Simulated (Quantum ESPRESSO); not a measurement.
# Magnetic state of NbRu from several starts

Does NbRu prefer parallel or opposed moments, or none?

Calculated with Quantum ESPRESSO 7.5; PBE; plane waves with unnamed-code NC SR PBE potentials, no spin-orbit coupling.

### 1. Set-up

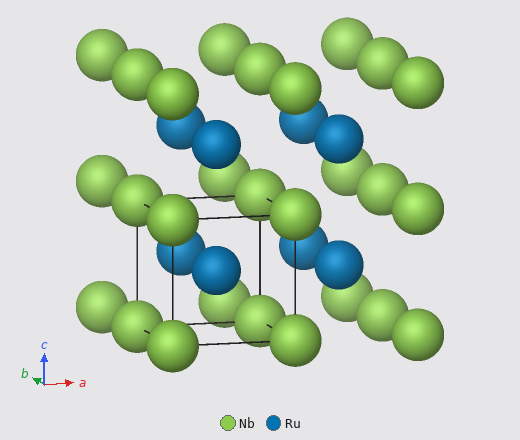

The starting structure, seen slightly off an axis (niobium green, ruthenium blue). 2×2×2 cells are drawn. Some periodic images of atoms are drawn too.

The cell comes from the Crystallography Open Database.

### 2. Run 1, typed as ferro ++

The signs are those of the starting moments on the seeded atoms, the atoms that are given a moment.

The input, pw.in:

```
&CONTROL
  calculation = 'scf'
  prefix = 'pwscf'
  outdir = './tmp'
  pseudo_dir = './pseudo'
  disk_io = 'nowf'
/
&SYSTEM
  ibrav = 0
  celldm(1) = 8
  nat = 2
  ntyp = 2
  ecutwfc = 84
  nbnd = 23
  occupations = 'smearing'
  smearing = 'fd'
  degauss = 0.00999582
  nspin = 2
  starting_magnetization(1) = 0.0769
  starting_magnetization(2) = 0.0938
/
&ELECTRONS
  conv_thr = 4d-09
  electron_maxstep = 150
  mixing_beta = 0.3
/
ATOMIC_SPECIES
Nb     92.9064 Nb.upf
Ru    101.0700 Ru.upf
CELL_PARAMETERS alat
   0.7521109976011    0.0000000000000    0.0000000000000
   0.0000000000000    0.7521109976011    0.0000000000000
   0.0000000000000    0.0000000000000    0.7521109976011
ATOMIC_POSITIONS crystal
Nb      0.0000000000    0.0000000000    0.0000000000
Ru      0.5000000000    0.5000000000    0.5000000000
K_POINTS automatic
8 8 8 0 0 0
```

Run with:

```bash
OMP_NUM_THREADS=1 mpirun -n 4 pw.x -nk 4 -in pw.in > pw.out
```

Log:

```text
Program PWSCF v.7.5 starts

     Message from routine setup:
     using ibrav=0 with symmetry is DISCOURAGED, use correct ibrav instead

     K-points division:     npool     =       4
     Subspace diagonalization in iterative solution of the eigenvalue problem:

     G-vector sticks info
     --------------------
     sticks:   dense  smooth     PW     G-vecs:    dense   smooth      PW
     Sum         973     973    293                22743    22743    3743

     Using Slab Decomposition

     bravais-lattice index     =            0
     lattice parameter (alat)  =       8.0000  a.u.
     unit-cell volume          =     217.8290 (a.u.)^3
     number of atoms/cell      =            2
     number of atomic types    =            2
     number of electrons       =        29.00
     number of Kohn-Sham states=           23
     kinetic-energy cutoff     =      84.0000  Ry
     charge density cutoff     =     336.0000  Ry
     scf convergence threshold =      4.0E-09
     mixing beta               =       0.3000
     number of iterations used =            8  plain     mixing
     Exchange-correlation= PBE
                           (   1   4   3   4   0   0   0)

     celldm(1)=   8.000000  celldm(2)=   0.000000  celldm(3)=   0.000000
     celldm(4)=   0.000000  celldm(5)=   0.000000  celldm(6)=   0.000000

     crystal axes: (cart. coord. in units of alat)
               a(1) = (   0.752111   0.000000   0.000000 )
               a(2) = (   0.000000   0.752111   0.000000 )
               a(3) = (   0.000000   0.000000   0.752111 )

     reciprocal axes: (cart. coord. in units 2 pi/alat)
               b(1) = (  1.329591  0.000000  0.000000 )
               b(2) = (  0.000000  1.329591  0.000000 )
               b(3) = (  0.000000  0.000000  1.329591 )

     PseudoPot. # 1 for Nb read from file:
     Nb.upf
     Pseudo is Norm-conserving + core correction, Zval = 13.0
    unnamed make-channels, of a published file: Generated using ONCVPSP code by D. R.
     Using radial grid of 1680 points,  7 beta functions with:
                l(1) =   0
                l(2) =   0
                l(3) =   1
                l(4) =   1
                l(5) =   2
                l(6) =   2
                l(7) =   3

     PseudoPot. # 2 for Ru read from file:
     Ru.upf
     Pseudo is Norm-conserving + core correction, Zval = 16.0
    unnamed make-channels, of a published file: Generated using ONCVPSP code by D. R.
     Using radial grid of 1584 points,  6 beta functions with:
                l(1) =   0
                l(2) =   0
                l(3) =   1
                l(4) =   1
                l(5) =   2
                l(6) =   2

     atomic species   valence    mass     pseudopotential
     Nb               13.00    92.90640     Nb( 1.00)
     Ru               16.00   101.07000     Ru( 1.00)

     Starting magnetic structure
     atomic species   magnetization
     Nb              0.077
     Ru              0.094

     48 Sym. Ops., with inversion, found

   Cartesian axes

     site n.     atom                  positions (alat units)
         1        Nb     tau(   1) = (   0.0000000   0.0000000   0.0000000  )
         2        Ru     tau(   2) = (   0.3760555   0.3760555   0.3760555  )

     number of k points=    35  Fermi-Dirac smearing, width (Ry)=  0.0100
                       cart. coord. in units 2pi/alat
        k(    1) = (   0.0000000   0.0000000   0.0000000), wk =   0.0019531
        k(    2) = (   0.0000000   0.0000000   0.1661989), wk =   0.0117188
        k(    3) = (   0.0000000   0.0000000   0.3323977), wk =   0.0117188
        k(    4) = (   0.0000000   0.0000000   0.4985966), wk =   0.0117188
        k(    5) = (   0.0000000   0.0000000  -0.6647955), wk =   0.0058594
        [... 30 further k-points ...]

     Dense  grid:    22743 G-vectors     FFT dimensions: (  36,  36,  36)

     Generating pointlists ...
     new r_m :   0.2687 (alat units)  2.1494 (a.u.) for type    1
     new r_m :   0.2687 (alat units)  2.1494 (a.u.) for type    2

     Initial potential from superposition of free atoms

     starting charge      28.9969, renormalised to      29.0000
     Starting wfcs are   20 randomized atomic wfcs +    3 random wfcs

     Self-consistent Calculation

     iteration #  1     ecut=    84.00 Ry     beta= 0.30
     Davidson diagonalization with overlap
     ethr =  1.00E-02,  avg # of iterations =  3.9

     Threshold (ethr) on eigenvalues was too large:
     Diagonalizing with lowered threshold

     Davidson diagonalization with overlap
     ethr =  8.35E-04,  avg # of iterations =  1.1

     total energy              =    -334.93428384 Ry
     estimated scf accuracy    <       0.24763505 Ry

     total magnetization       =     0.77 Bohr mag/cell
     absolute magnetization    =     0.78 Bohr mag/cell

     iteration #  2     ecut=    84.00 Ry     beta= 0.30
     Davidson diagonalization with overlap
     ethr =  8.54E-04,  avg # of iterations =  1.2

     total energy              =    -334.92867338 Ry
     estimated scf accuracy    <       0.07321370 Ry

     total magnetization       =     0.72 Bohr mag/cell
     absolute magnetization    =     0.72 Bohr mag/cell

     iteration #  3     ecut=    84.00 Ry     beta= 0.30
     Davidson diagonalization with overlap
     ethr =  2.52E-04,  avg # of iterations =  2.1

     total energy              =    -334.93418071 Ry
     estimated scf accuracy    <       0.08270930 Ry

     total magnetization       =     0.62 Bohr mag/cell
     absolute magnetization    =     0.63 Bohr mag/cell

     [... further iterations left out ...]

     iteration # 13     ecut=    84.00 Ry     beta= 0.30
     Davidson diagonalization with overlap
     ethr =  7.68E-09,  avg # of iterations =  2.0

     total energy              =    -334.94624679 Ry
     estimated scf accuracy    <       0.00000003 Ry

     total magnetization       =    -0.00 Bohr mag/cell
     absolute magnetization    =     0.00 Bohr mag/cell

     iteration # 14     ecut=    84.00 Ry     beta= 0.30
     Davidson diagonalization with overlap
     ethr =  1.15E-10,  avg # of iterations =  3.0

     total energy              =    -334.94624666 Ry
     estimated scf accuracy    <       0.00000001 Ry

     total magnetization       =     0.00 Bohr mag/cell
     absolute magnetization    =     0.00 Bohr mag/cell

     iteration # 15     ecut=    84.00 Ry     beta= 0.30
     Davidson diagonalization with overlap
     ethr =  3.99E-11,  avg # of iterations =  3.2

     total energy              =    -334.94624680 Ry
     estimated scf accuracy    <          5.8E-09 Ry

     total magnetization       =    -0.00 Bohr mag/cell
     absolute magnetization    =     0.00 Bohr mag/cell

     iteration # 16     ecut=    84.00 Ry     beta= 0.30
     Davidson diagonalization with overlap
     ethr =  1.99E-11,  avg # of iterations =  2.8

     Magnetic moment per site  (integrated on atomic sphere of radius R)
     atom   1 (R=0.269)  charge= 10.5309  magn= -0.0000
     atom   2 (R=0.269)  charge= 14.2755  magn=  0.0001

     End of self-consistent calculation

     [... lines left out ...]
     the Fermi energy is    20.6650 ev

!    total energy              =    -334.94624687 Ry
     estimated scf accuracy    <          2.8E-10 Ry
     smearing contrib. (-TS)   =      -0.01311908 Ry
     internal energy E=F+TS    =    -334.93312779 Ry

     The total energy is F=E-TS. E is the sum of the following terms:
     one-electron contribution =     -58.75704156 Ry
     hartree contribution      =      47.58664347 Ry
     xc contribution           =     -67.90674614 Ry
     ewald contribution        =    -255.85598356 Ry

     total magnetization       =     0.00 Bohr mag/cell
     absolute magnetization    =     0.00 Bohr mag/cell

     convergence has been achieved in  16 iterations

=------------------------------------------------------------------------------=
   JOB DONE.
=------------------------------------------------------------------------------=
```

Run time: 16 s. Hardware: 4 MPI ranks of Intel Xeon Platinum 8559C (Emerald Rapids), shared host; peak memory 0.35 GiB; 62 s of CPU time.

Spin moment in the atom's sphere by atom:

```csv
atom,spin moment in the atom's sphere (μB)
Nb1,0.0000
Ru2,0.0001
```

Numbers from this step:

| Item | Value |
| --- | --- |
| smearing term TS | 0.1785 eV |
| magnetization | 0 μB |
| absolute magnetization | 0 μB |
| final state | non-magnetic |

### 3. Run 2 (antiferro q=(0,0,1/2) +−+−)

This order needs a doubled cell of 4 atoms. The wavevector q is in fractions of the reciprocal vectors of the crystal's primitive cell, as the cells of these inputs are built from it; moments change sign between cells as cos(2π q·R).

The input, pw.in:

```
&CONTROL
  calculation = 'scf'
  prefix = 'pwscf'
  outdir = './tmp'
  pseudo_dir = './pseudo'
  disk_io = 'nowf'
/
&SYSTEM
  ibrav = 0
  celldm(1) = 8
  nat = 4
  ntyp = 4
  ecutwfc = 84
  nbnd = 38
  occupations = 'smearing'
  smearing = 'fd'
  degauss = 0.00999582
  nspin = 2
  starting_magnetization(1) = 0.0769
  starting_magnetization(2) = -0.0769
  starting_magnetization(3) = 0.0938
  starting_magnetization(4) = -0.0938
/
&ELECTRONS
  conv_thr = 8d-09
  electron_maxstep = 150
  mixing_beta = 0.3
/
ATOMIC_SPECIES
Nb1    92.9064 Nb.upf
Nb2    92.9064 Nb.upf
Ru1   101.0700 Ru.upf
Ru2   101.0700 Ru.upf
CELL_PARAMETERS alat
   0.7521109976011    0.0000000000000    0.0000000000000
   0.0000000000000    0.7521109976011    0.0000000000000
   0.0000000000000    0.0000000000000    1.5042219952021
ATOMIC_POSITIONS crystal
Nb1     0.0000000000    0.0000000000    0.0000000000
Nb2     0.0000000000    0.0000000000    0.5000000000
Ru1     0.5000000000    0.5000000000    0.2500000000
Ru2     0.5000000000    0.5000000000    0.7500000000
K_POINTS automatic
8 8 4 0 0 0
```

Log:

```text
[banner, memory and clock lines left out]
Program PWSCF v.7.5 starts

     Message from routine setup:
     using ibrav=0 with symmetry is DISCOURAGED, use correct ibrav instead

     bravais-lattice index     =            0
     lattice parameter (alat)  =       8.0000  a.u.
     unit-cell volume          =     435.6581 (a.u.)^3
     number of atoms/cell      =            4
     number of atomic types    =            4
     number of electrons       =        58.00
     number of Kohn-Sham states=           38
     kinetic-energy cutoff     =      84.0000  Ry
     charge density cutoff     =     336.0000  Ry
     scf convergence threshold =      8.0E-09
     mixing beta               =       0.3000
     number of iterations used =            8  plain     mixing
     Exchange-correlation= PBE
                           (   1   4   3   4   0   0   0)

     celldm(1)=   8.000000  celldm(2)=   0.000000  celldm(3)=   0.000000
     celldm(4)=   0.000000  celldm(5)=   0.000000  celldm(6)=   0.000000

     crystal axes: (cart. coord. in units of alat)
               a(1) = (   0.752111   0.000000   0.000000 )
               a(2) = (   0.000000   0.752111   0.000000 )
               a(3) = (   0.000000   0.000000   1.504222 )

     reciprocal axes: (cart. coord. in units 2 pi/alat)
               b(1) = (  1.329591  0.000000  0.000000 )
               b(2) = (  0.000000  1.329591  0.000000 )
               b(3) = (  0.000000  0.000000  0.664795 )

     PseudoPot. # 1 for Nb read from file:
     Nb.upf
     Pseudo is Norm-conserving + core correction, Zval = 13.0
    unnamed make-channels, of a published file: Generated using ONCVPSP code by D. R.

     PseudoPot. # 2 for Nb read from file:
     Nb.upf
     Pseudo is Norm-conserving + core correction, Zval = 13.0
    unnamed make-channels, of a published file: Generated using ONCVPSP code by D. R.

     PseudoPot. # 3 for Ru read from file:
     Ru.upf
     Pseudo is Norm-conserving + core correction, Zval = 16.0
    unnamed make-channels, of a published file: Generated using ONCVPSP code by D. R.

     PseudoPot. # 4 for Ru read from file:
     Ru.upf
     Pseudo is Norm-conserving + core correction, Zval = 16.0
    unnamed make-channels, of a published file: Generated using ONCVPSP code by D. R.

     atomic species   valence    mass     pseudopotential
     Nb1              13.00    92.90640     Nb( 1.00)
     Nb2              13.00    92.90640     Nb( 1.00)
     Ru1              16.00   101.07000     Ru( 1.00)
     Ru2              16.00   101.07000     Ru( 1.00)

     Starting magnetic structure
     atomic species   magnetization
     Nb1             0.077
     Nb2            -0.077
     Ru1             0.094
     Ru2            -0.094

      8 Sym. Ops. (no inversion) found

   Cartesian axes

     site n.     atom                  positions (alat units)
         1        Nb1    tau(   1) = (   0.0000000   0.0000000   0.0000000  )
         2        Nb2    tau(   2) = (   0.0000000   0.0000000   0.7521110  )
         3        Ru1    tau(   3) = (   0.3760555   0.3760555   0.3760555  )
         4        Ru2    tau(   4) = (   0.3760555   0.3760555   1.1281665  )

     number of k points=    45  Fermi-Dirac smearing, width (Ry)=  0.0100
                       cart. coord. in units 2pi/alat
        k(    1) = (   0.0000000   0.0000000   0.0000000), wk =   0.0039062
        k(    2) = (   0.0000000   0.0000000   0.1661989), wk =   0.0078125
        k(    3) = (   0.0000000   0.0000000  -0.3323977), wk =   0.0039062
        k(    4) = (   0.0000000   0.1661989   0.0000000), wk =   0.0156250
        k(    5) = (   0.0000000   0.1661989   0.1661989), wk =   0.0312500
        [... 40 further k-points ...]

     Dense  grid:    45395 G-vectors     FFT dimensions: (  36,  36,  72)

     Generating pointlists ...
     new r_m :   0.2687 (alat units)  2.1494 (a.u.) for type    1
     new r_m :   0.2687 (alat units)  2.1494 (a.u.) for type    2
     new r_m :   0.2687 (alat units)  2.1494 (a.u.) for type    3
     new r_m :   0.2687 (alat units)  2.1494 (a.u.) for type    4

     Initial potential from superposition of free atoms

     starting charge      57.9938, renormalised to      58.0000
     Starting wfcs are   40 randomized atomic wfcs

     Self-consistent Calculation

     iteration #  1     ecut=    84.00 Ry     beta= 0.30
     Davidson diagonalization with overlap
     ethr =  1.00E-02,  avg # of iterations =  3.2

     Threshold (ethr) on eigenvalues was too large:
     Diagonalizing with lowered threshold

     Davidson diagonalization with overlap
     ethr =  7.23E-04,  avg # of iterations =  2.7

     total energy              =    -669.87526716 Ry
     estimated scf accuracy    <       0.46649600 Ry

     total magnetization       =    -0.00 Bohr mag/cell
     absolute magnetization    =     1.73 Bohr mag/cell

     iteration #  2     ecut=    84.00 Ry     beta= 0.30
     Davidson diagonalization with overlap
     ethr =  8.04E-04,  avg # of iterations =  1.6

     total energy              =    -669.85021302 Ry
     estimated scf accuracy    <       0.15734285 Ry

     total magnetization       =     0.00 Bohr mag/cell
     absolute magnetization    =     1.61 Bohr mag/cell

     [... further iterations left out ...]

     iteration # 18     ecut=    84.00 Ry     beta= 0.30
     Davidson diagonalization with overlap
     ethr =  3.57E-10,  avg # of iterations =  1.8

     total energy              =    -669.89249373 Ry
     estimated scf accuracy    <       0.00000002 Ry

     total magnetization       =     0.00 Bohr mag/cell
     absolute magnetization    =     0.00 Bohr mag/cell

     iteration # 19     ecut=    84.00 Ry     beta= 0.30
     Davidson diagonalization with overlap
     ethr =  3.13E-11,  avg # of iterations =  3.7

     Magnetic moment per site  (integrated on atomic sphere of radius R)
     atom   1 (R=0.269)  charge= 10.5309  magn= -0.0001
     atom   2 (R=0.269)  charge= 10.5308  magn=  0.0001
     atom   3 (R=0.269)  charge= 14.2755  magn= -0.0000
     atom   4 (R=0.269)  charge= 14.2755  magn=  0.0001

     End of self-consistent calculation

     [... lines left out ...]
     the Fermi energy is    20.6650 ev

!    total energy              =    -669.89249375 Ry
     estimated scf accuracy    <          2.8E-09 Ry
     smearing contrib. (-TS)   =      -0.02623815 Ry
     internal energy E=F+TS    =    -669.86625560 Ry

     The total energy is F=E-TS. E is the sum of the following terms:
     one-electron contribution =    -117.51416645 Ry
     hartree contribution      =      95.17338696 Ry
     xc contribution           =    -135.81350898 Ry
     ewald contribution        =    -511.71196712 Ry

     total magnetization       =     0.00 Bohr mag/cell
     absolute magnetization    =     0.00 Bohr mag/cell

     convergence has been achieved in  19 iterations
```

The job ended after 94 s (4 MPI ranks; peak memory 0.71 GiB).

Spin moment in the atom's sphere by atom:

```csv
atom,spin moment in the atom's sphere (μB)
Nb1,-0.0001
Nb2,0.0001
Ru3,0.0000
Ru4,0.0001
```

Read from the output:

| Item | Value |
| --- | --- |
| smearing term TS | 0.3570 eV |
| magnetization | 0 μB |
| absolute magnetization | 0 μB |
| final state | non-magnetic |

(Part 1 of 2 ends here.)

[Logs and program files are shortened in this print: banners, set-up blocks, solver, clock and traceback lines can be left out without a mark of their own.]

[Logs are printed without paths, hosts, clocks, repeated set-up lines and the standing remarks that a program may print on its own settings, such as how far it seeks lower states.]

[Hosts, paths, dates, database ids (printed as entryN), source tags and the programs' standing remarks are cut or masked in the printed files.]

[Where a cell is said to come from a database of computed structures, the database is the Materials Project.]
